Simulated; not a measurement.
# Atoms in CoO

CoO in the trigonal space group R3̄m, with a = 2.724 Å and c = 8.005 Å. The picture shows the structure after relaxing cell and atoms with PBEsol with D3(BJ) dispersion.

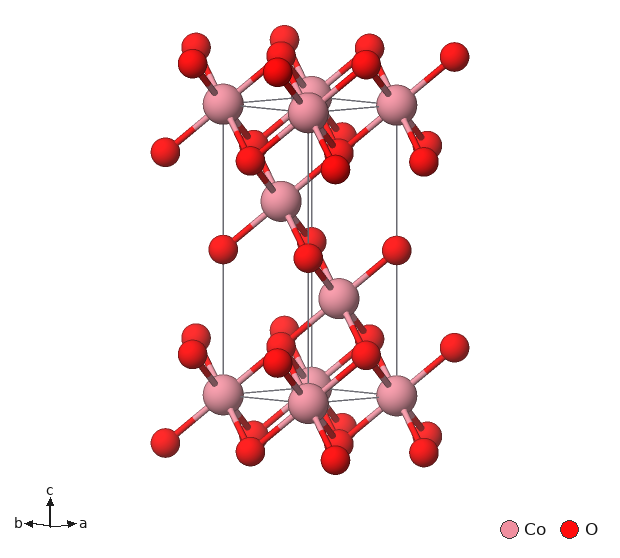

Thin lines mark the conventional cell. Atoms beyond the cell are drawn where they complete the neighbours of those inside.

Around each Co lie six O, at the corners of a distorted octahedron, 2.06 Å away. The CoO₆ octahedra share edges and corners with one another. Each O is bound to six Co. Taken together, the bonds run through the whole crystal in three dimensions.

The conventional cell holds 3 formula units in 51.4 Å³, which makes a density of 7.26 g/cm³.

Run time: 53 s on 4 threads of Arm Neoverse V2, shared host (cell relaxation, PBEsol+D3(BJ), spin-polarised, CoO, 4 atoms, k-mesh 12×12×12, cutoff 420 eV).
